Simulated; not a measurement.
# InTe (Fm-3m): heat capacity C_V against temperature, fitted and tested on a withheld row

System: InTe (Fm-3m), 1 In and 1 Te in the cell. Cell as run: a = 4.354, b = 4.354, c = 4.354 Å, angles 60.0, 60.0, 60.0°, 2 atoms. From the study “Lattice dynamics of InTe (Fm-3m)”.

Method: DFT PBEsol, scalar-relativistic, plane waves, PAW; PAW set soft_1. Settings shared by all rows: cutoff 420 eV, 12×12×12 k-mesh, 4×4×4 q-mesh, Methfessel-Paxton occupations, smearing width 0.2 eV, PAW set soft 1. The program's warnings: eigensolver not converged. The phonon runs are without spin polarisation, although the cell has an odd electron count. Spin-orbit coupling is left out, which can matter for the heavy elements here. A phonon run warned that its eigensolver left some bands unconverged in a pass. These are harmonic frequencies at zero temperature: anharmonic shifts, linewidths and thermal expansion are left out.

Harmonic thermodynamic functions per atom, from the density of states. Interpolated from a 4×4×4 q mesh.

Results; the value marked ? is withheld:

| temperature (K) | heat capacity C_V (J/mol-atom/K) |
| --- | --- |
| 0 | 0.00 |
| 50 | 15.78 |
| 100 | 22.00 |
| 200 | ? |
| 300 | 24.58 |
| 400 | 24.74 |
| 500 | 24.81 |
| 600 | 24.85 |
| 700 | 24.88 |
| 800 | 24.89 |
| 900 | 24.90 |
| 1000 | 24.91 |

**Question.** Fit the rows given and predict the heat capacity C_V at temperature = 200 K.

**Law.** At high temperature the harmonic heat capacity approaches 3R as C_V = 3R (1 − Θ²/20T² + b/T⁴), a parabola in 1/T², with Θ the second-moment Debye temperature. Only rows above 0.85 × 3R are used. In symbols, C_V = c0 + c1 w + c2 w², w = 10⁴/T², with heat capacity C_V in J/mol-atom/K.

**Fit.** Least squares on 9 rows gives c0 = 24.9427, c1 = -3.2962 and c2 = 0.35359.

| temperature (K) | w | computed | fit | computed − fit |
| --- | --- | --- | --- | --- |
| 100 | 1 | 22.00 | 22.000 | 0.000 |
| 300 | 0.11111 | 24.58 | 24.581 | -0.001 |
| 400 | 0.0625 | 24.74 | 24.738 | 0.002 |
| 500 | 0.04 | 24.81 | 24.811 | -0.001 |
| 600 | 0.027778 | 24.85 | 24.851 | -0.001 |
| 700 | 0.020408 | 24.88 | 24.876 | 0.004 |
| 800 | 0.015625 | 24.89 | 24.891 | -0.001 |
| 900 | 0.012346 | 24.90 | 24.902 | -0.002 |
| 1000 | 0.01 | 24.91 | 24.910 | 0.000 |

The intercept, 24.94, stands against 3R = 24.94 J/(mol K). From the linear term, Θ = √(−20 × 10⁴ c1 / c0) = 163 K.

**Prediction.** At temperature = 200 K, w = 0.25, so the law predicts 24.141 J/mol-atom/K. The computed value is 24.15 J/mol-atom/K, 0.009 above the prediction (under 0.1 % of it). The row lies between fitted rows, so this is an interpolation. The miss is 4.8 times the rms residual of the fit, 0.002.

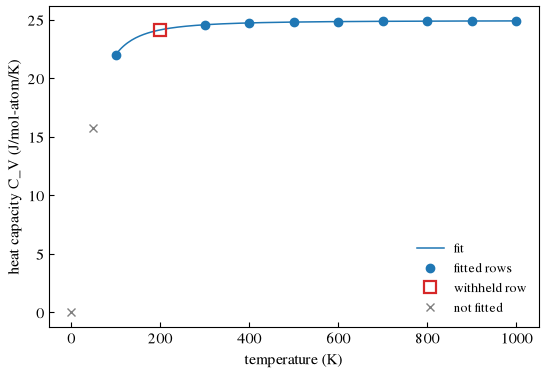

The rows, the fitted law and the withheld row.

Measured cost: 4.5 min on 4 threads of Intel Xeon Platinum 8488C (Sapphire Rapids), shared host (DFPT phonons, PBEsol, InTe, 2 atoms, k-mesh 12×12×12, cutoff 420 eV, q-mesh 4×4×4).

[Hosts, paths, dates, database ids (printed as entryN), source tags and the programs' standing remarks are cut or masked in the printed files.]
